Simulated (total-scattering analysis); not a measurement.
# Coordination and bond angles in liquid Au

300 atoms of liquid Au at 1620 K were simulated by classical molecular dynamics, EAM universal-3 functions (Foiles, Baskes and Daw, Phys. Rev. B 33, 7983 (1986)). The density is 17.06 g/cm³. All curves are averages over 8.4 ps. How it was made: 300 atoms placed at random at 17.3 g/cm³, melted at 1800 K for 8 ps, cooled at 200 K/ps.

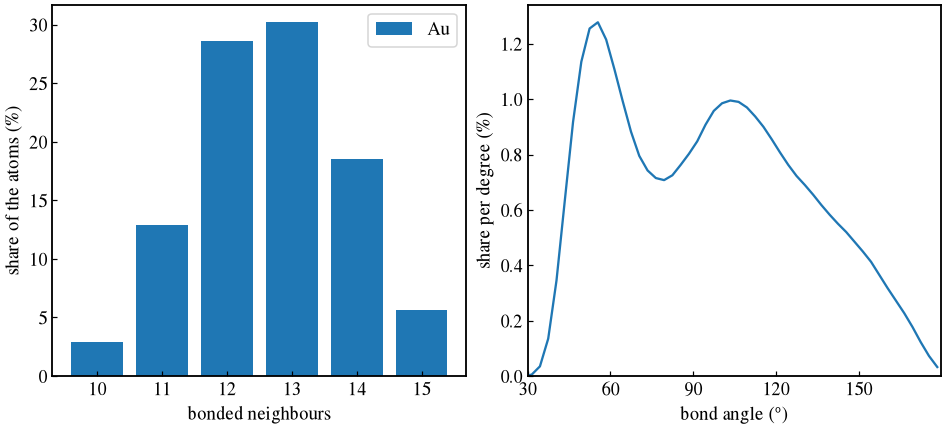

Two atoms count as bonded up to 3.92 Å for Au–Au, the first minimum of their pair function. Au atoms have 12 or 13 neighbours about equally often (29 and 30 %; 12.67 on average). The angles between two bonds at an atom cluster around 55° and 104°. An angle near 60° belongs to three atoms that are all neighbours of one another, as in dense packings.

The run (LAMMPS, dynamics of 12063 steps in all, Au, 300 atoms) took 3.9 s on 1 thread of Arm Neoverse V1, shared host.
